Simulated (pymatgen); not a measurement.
# Na₂AlZnF₇: X-ray and neutron lines compared

Na₂AlZnF₇, orthorhombic, space group Imma (No. 74), a = 7.092 Å, b = 10.092 Å and c = 7.337 Å. Both patterns were computed from this one structure by kinematic theory, for Mo Kα radiation (0.7107 Å) and neutrons of 1.1545 Å (nuclear scattering alone). The axis Q = 4π sin θ/λ doesn’t depend on the wavelength, so lines of the same planes stand at the same place.

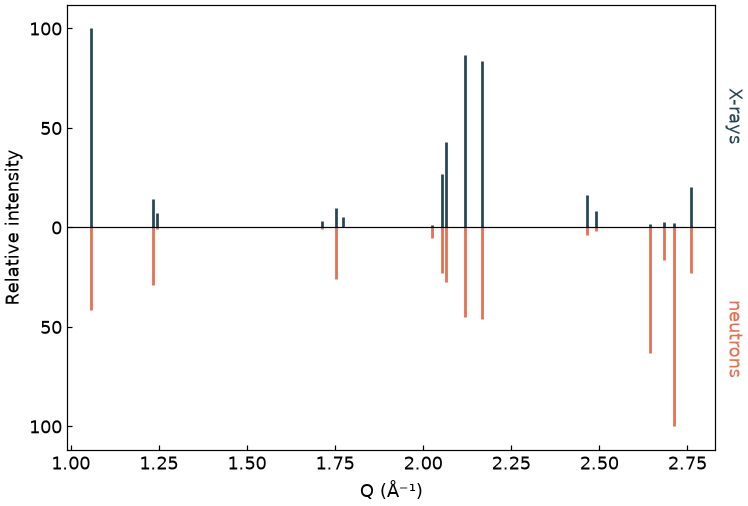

In the range that both cover, (011) (d = 5.934 Å) is the strongest line with X-rays and (231) (d = 2.316 Å) with neutrons. (231) goes from 2 % with X-rays to 100 % with neutrons. (011) goes from 100 % with X-rays to 42 % with neutrons. X-rays scatter from electrons, so Zn with 30 of them outweighs F with 9, and the atoms' scattering falls off towards high Q. Neutrons scatter from nuclei, without such a fall-off, and with scattering lengths that have nothing to do with the number of electrons: 5.7 fm for Zn, 3.4 fm for Al, 3.6 fm for Na and 5.7 fm for F. The X-ray pattern was computed with B factors of 1.2 to 2.1 Å², the neutron pattern with the atoms at rest. Both patterns are scaled to their strongest line in the range shown; lines under about 0.5 % are missing.

Wall times of the underlying runs (pymatgen, Na2AlZnF7), all on 1 thread of Arm Neoverse V1, shared host:

| run | wall time |
| --- | --- |
| X-ray powder pattern | 1.6 s |
| neutron powder pattern | 1.7 s |
